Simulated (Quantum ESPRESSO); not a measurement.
# BaF2 (Frankdicksonite): how pressure shifts the optical phonon

Aim: the Grüneisen parameter and the pressure coefficient of an optical mode of BaF2 (Frankdicksonite).

Calculated with Quantum ESPRESSO 7.5; DFT LDA, scalar-relativistic, plane waves, PseudoDojo norm-conserving pseudopotentials.

### Step 1. The relaxed structure

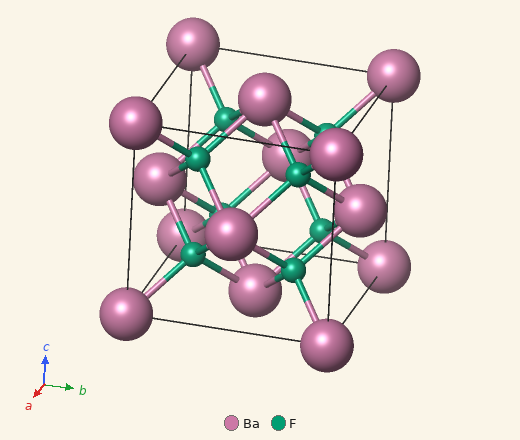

The cell as given, from a free direction (barium pink, fluorine teal). This picture shows the conventional cell, with its axes. Some periodic images of atoms are drawn too.

Structure file:

```cif
data_structure
_symmetry_space_group_name_H-M 'P 1'
_symmetry_Int_Tables_number 1
_cell_length_a 4.2851
_cell_length_b 4.2851
_cell_length_c 4.2851
_cell_angle_alpha 60.000
_cell_angle_beta 60.000
_cell_angle_gamma 60.000
_cell_volume 55.64
loop_
_atom_site_label
_atom_site_type_symbol
_atom_site_fract_x
_atom_site_fract_y
_atom_site_fract_z
_atom_site_occupancy
Ba1 Ba 0.00000 0.00000 0.00000 1
F2 F 0.75000 0.75000 0.75000 1
F3 F 0.25000 0.25000 0.25000 1
```

This is the cell after its relaxation at this level of theory, not the database cell from which that began.

### Step 2. Runs at several volumes

The relaxed cell is scaled uniformly; in this structure symmetry fixes all atoms, so nothing has to be relaxed anew. Each volume gets a ground state and a response at Γ. The mode followed is the highest one without the macroscopic field, of symmetry T2g; longitudinal polar modes lie higher. Cutoff 92 Ry, k mesh 8×8×8.

From the response at V/V₀ = 0.94:

The program printed:

```text
[banners, grids, parts of the stress and lines that vanish by symmetry left out]
Program PHONON v.7.5
     Reading xml data from directory:

[...]
Exchange-correlation= PW
                           (   1   4   0   0   0   0   0)
[...]
kinetic-energy cut-off    =      92.0000  Ry
     charge density cut-off    =     368.0000  Ry
     convergence threshold     =      1.0E-18
[...]
Exchange-correlation= PW
                           (   1   4   0   0   0   0   0)
[...]
q = (   0.0000000   0.0000000   0.0000000 )
     49 Sym.Ops. (with q -> -q+G )
     G cutoff =  586.5227  (  42087 G-vectors)     FFT grid: ( 50, 50, 50)
     number of k points=    29
[...]
Mode symmetry, O_h (m-3m)  point group:
[...]
Dielectric constant
[...]
End of electric fields calculation
          Dielectric constant in cartesian axis
          (       2.513850017       0.000000000       0.000000000 )
          (       0.000000000       2.513850017      -0.000000000 )
          (       0.000000000      -0.000000000       2.513850017 )
          Effective charges (d Force / dE) in cartesian axis without acoustic sum rule applied (asr)
           atom    1  Ba    Mean Z*:        2.66273
      Ex  (        2.66273       -0.00000        0.00000 )
      Ey  (        0.00000        2.66273        0.00000 )
      Ez  (       -0.00000        0.00000        2.66273 )
           atom    2  F     Mean Z*:       -1.33155
      Ex  (       -1.33155       -0.00000        0.00000 )
      Ey  (        0.00000       -1.33155       -0.00000 )
      Ez  (        0.00000       -0.00000       -1.33155 )
           atom    3  F     Mean Z*:       -1.33155
      Ex  (       -1.33155        0.00000        0.00000 )
      Ey  (        0.00000       -1.33155       -0.00000 )
      Ez  (        0.00000       -0.00000       -1.33155 )
          Effective charges Sum: Mean:       -0.00037
[...]
Effective charges (d Force / dE) in cartesian axis with asr applied:
           atom    1  Ba    Mean Z*:        2.66286
[...]
atom    2  F     Mean Z*:       -1.33143
[...]
atom    3  F     Mean Z*:       -1.33143
[...]
Representation #   1 modes #   1   2   3
[...]
End of self-consistent calculation
     Convergence has been achieved
     Representation #   2 modes #   4   5   6
[...]
End of self-consistent calculation
     Convergence has been achieved
     Representation #   3 modes #   7   8   9
[...]
End of self-consistent calculation
     Convergence has been achieved
[...]
Dielectric constant in cartesian axis
          (       2.513850017       0.000000000       0.000000000 )
          (       0.000000000       2.513850017      -0.000000000 )
          (       0.000000000      -0.000000000       2.513850017 )
          Effective charges (d Force / dE) in cartesian axis without acoustic sum rule applied (asr)
           atom    1  Ba    Mean Z*:        2.66273
      Ex  (        2.66273       -0.00000        0.00000 )
      Ey  (        0.00000        2.66273        0.00000 )
      Ez  (       -0.00000        0.00000        2.66273 )
           atom    2  F     Mean Z*:       -1.33155
      Ex  (       -1.33155       -0.00000        0.00000 )
      Ey  (        0.00000       -1.33155       -0.00000 )
      Ez  (        0.00000       -0.00000       -1.33155 )
           atom    3  F     Mean Z*:       -1.33155
      Ex  (       -1.33155        0.00000        0.00000 )
      Ey  (        0.00000       -1.33155       -0.00000 )
      Ez  (        0.00000       -0.00000       -1.33155 )
          Effective charges Sum: Mean:       -0.00037
[...]
Effective charges (d Force / dE) in cartesian axis with asr applied:
           atom    1  Ba    Mean Z*:        2.66286
[...]
atom    2  F     Mean Z*:       -1.33143
[...]
atom    3  F     Mean Z*:       -1.33143
[...]
q = (    0.000000000   0.000000000   0.000000000 )
[...]
freq (    1) =       0.026244 [THz] =       0.875417 [cm-1]
     freq (    2) =       0.026244 [THz] =       0.875417 [cm-1]
     freq (    3) =       0.026244 [THz] =       0.875417 [cm-1]
     freq (    4) =       7.049928 [THz] =     235.160277 [cm-1]
     freq (    5) =       7.049928 [THz] =     235.160277 [cm-1]
     freq (    6) =       7.049928 [THz] =     235.160277 [cm-1]
     freq (    7) =       8.609297 [THz] =     287.175222 [cm-1]
     freq (    8) =       8.609297 [THz] =     287.175222 [cm-1]
     freq (    9) =       8.609297 [THz] =     287.175222 [cm-1]
[...]
Mode symmetry, O_h (m-3m)  point group:
     freq (   1-   3) =          0.9  [cm-1]   --> T_1u G_15  G_4- I
     freq (   4-   6) =        235.2  [cm-1]   --> T_1u G_15  G_4- I
     freq (   7-   9) =        287.2  [cm-1]   --> T_2g G_25' G_5+ R

   JOB DONE.
```

One volume, V/V₀ = 0.97, is held back as a test.

```tsv
V/V₀	volume (Å³/atom)	pressure (GPa)	ω (cm⁻¹)
0.94	17.433	5.11	287.18
0.97	17.989	2.33	held back
1	18.545	-0.01	258.71
1.03	19.102	-1.97	245.77
1.06	19.658	-3.62	233.59
```

### Step 3. The fit

The mode Grüneisen parameter is γ = −d ln ω / d ln V.

```tsv
ln(V/V₀)	ln ω
-0.0619	5.6601
0.0000	5.5557
0.0296	5.5044
0.0583	5.4536
```

A straight line through these points has the slope -1.716, so γ = 1.72; at V/V₀ = 0.97 it predicts ω = exp(5.5546 + 0.0523) = 272.29 cm⁻¹.

A parabola of pressure against ln V through V/V₀ = 0.97, 1 and 1.03 gives the bulk modulus B = −dP/d ln V = 71 GPa at V₀. With ω₀ from the fitted line the pressure coefficient follows as dω/dP = γ ω₀ / B = 1.72 × 258.4 / 71 = 6.21 cm⁻¹/GPa.

### Step 4. The run that was held back

The program printed:

```text
[banners, grids, parts of the stress and lines that vanish by symmetry left out]
[banner, memory and clock lines left out]
Program PHONON v.7.5

[...]
Exchange-correlation= PW
                           (   1   4   0   0   0   0   0)
[...]
kinetic-energy cut-off    =      92.0000  Ry
     charge density cut-off    =     368.0000  Ry
     convergence threshold     =      1.0E-18
[...]
Exchange-correlation= PW
                           (   1   4   0   0   0   0   0)
[...]
q = (   0.0000000   0.0000000   0.0000000 )
     49 Sym.Ops. (with q -> -q+G )
     G cutoff =  598.9365  (  43599 G-vectors)     FFT grid: ( 50, 50, 50)
     number of k points=    29
[...]
Mode symmetry, O_h (m-3m)  point group:
[...]
Dielectric constant
[...]
End of electric fields calculation
          Dielectric constant in cartesian axis
          (       2.480466477      -0.000000000      -0.000000000 )
          (      -0.000000000       2.480466477      -0.000000000 )
          (       0.000000000      -0.000000000       2.480466477 )
          Effective charges (d Force / dE) in cartesian axis without acoustic sum rule applied (asr)
           atom    1  Ba    Mean Z*:        2.63899
      Ex  (        2.63899       -0.00000        0.00000 )
      Ey  (        0.00000        2.63899       -0.00000 )
      Ez  (        0.00000       -0.00000        2.63899 )
           atom    2  F     Mean Z*:       -1.31967
      Ex  (       -1.31967       -0.00000       -0.00000 )
      Ey  (       -0.00000       -1.31967        0.00000 )
      Ez  (       -0.00000        0.00000       -1.31967 )
[...]
(       0.000000000      -0.000000000       2.480466477 )
          Effective charges (d Force / dE) in cartesian axis without acoustic sum rule applied (asr)
           atom    1  Ba    Mean Z*:        2.63899
      Ex  (        2.63899       -0.00000        0.00000 )
      Ey  (        0.00000        2.63899       -0.00000 )
      Ez  (        0.00000       -0.00000        2.63899 )
           atom    2  F     Mean Z*:       -1.31967
      Ex  (       -1.31967       -0.00000       -0.00000 )
      Ey  (       -0.00000       -1.31967        0.00000 )
      Ez  (       -0.00000        0.00000       -1.31967 )
           atom    3  F     Mean Z*:       -1.31967
      Ex  (       -1.31967        0.00000        0.00000 )
      Ey  (        0.00000       -1.31967        0.00000 )
      Ez  (        0.00000        0.00000       -1.31967 )
          Effective charges Sum: Mean:       -0.00035
[...]
Effective charges (d Force / dE) in cartesian axis with asr applied:
           atom    1  Ba    Mean Z*:        2.63910
[...]
atom    2  F     Mean Z*:       -1.31955
[...]
atom    3  F     Mean Z*:       -1.31955
[...]
q = (    0.000000000   0.000000000   0.000000000 )
[...]
freq (    1) =       0.054927 [THz] =       1.832165 [cm-1]
     freq (    2) =       0.054927 [THz] =       1.832165 [cm-1]
     freq (    3) =       0.054927 [THz] =       1.832165 [cm-1]
     freq (    4) =       6.545605 [THz] =     218.337886 [cm-1]
     freq (    5) =       6.545605 [THz] =     218.337886 [cm-1]
     freq (    6) =       6.545605 [THz] =     218.337886 [cm-1]
     freq (    7) =       8.170419 [THz] =     272.535848 [cm-1]
     freq (    8) =       8.170419 [THz] =     272.535848 [cm-1]
     freq (    9) =       8.170419 [THz] =     272.535848 [cm-1]
[...]
Mode symmetry, O_h (m-3m)  point group:
     freq (   1-   3) =          1.8  [cm-1]   --> T_1u G_15  G_4- I
     freq (   4-   6) =        218.3  [cm-1]   --> T_1u G_15  G_4- I
     freq (   7-   9) =        272.5  [cm-1]   --> T_2g G_25' G_5+ R
```

It gives 272.54 cm⁻¹ against the predicted 272.29 cm⁻¹, a miss of 0.3 cm⁻¹.

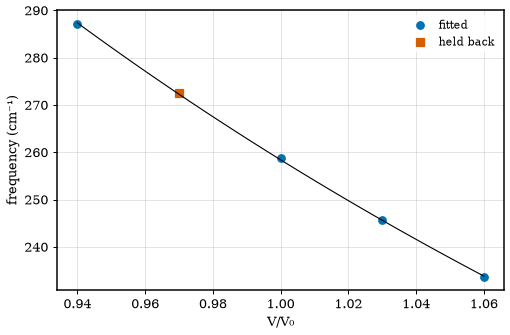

Frequency against volume, with the power-law fit.

### Step 5. What came out

- mode Grüneisen parameter: 1.716
- bulk modulus: 71.5 GPa
- pressure coefficient: 6.21 cm⁻¹/GPa

In words: The highest optical mode of BaF2 (Frankdicksonite) without the LO-TO term stiffens by 6.21 cm⁻¹ a GPa near the relaxed volume, with γ = 1.72. The power law meets all 5 runs within 0.12 %; between neighbouring volumes γ runs from 1.67 to 1.77. Such a coefficient turns a measured shift of this mode into a hydrostatic stress; uniaxial or biaxial stress splits the mode and needs deformation potentials. These are harmonic values at zero temperature for the structure held cubic, which a run at Γ can't show to be stable; the bulk modulus rests on three points.

Measured cost of this study's runs, whether or not they are used above (LDA, BaF2, 3 atoms, k-mesh 8×8×8, cutoff 92 Ry), all on 4 MPI ranks of Arm Neoverse N1, shared host:

| program | run | runs | wall time |
| --- | --- | --- | --- |
| Quantum ESPRESSO's pw.x | SCF | 5 | 27 to 41 s each |
| Quantum ESPRESSO's ph.x | phonons by linear response | 5 | 11 to 17 min each |

Each time is that of one step. Some steps read the files of earlier runs, which need not all be listed here.

[Host names and launcher messages were left out of these logs when they were recorded.]

[Logs are printed without paths, hosts, clocks, repeated set-up lines and the standing remarks that a program may print on its own settings, such as how far it seeks lower states.]

[Hosts, paths, dates, database ids (printed as entryN), source tags and the programs' standing remarks are cut or masked in the printed files.]
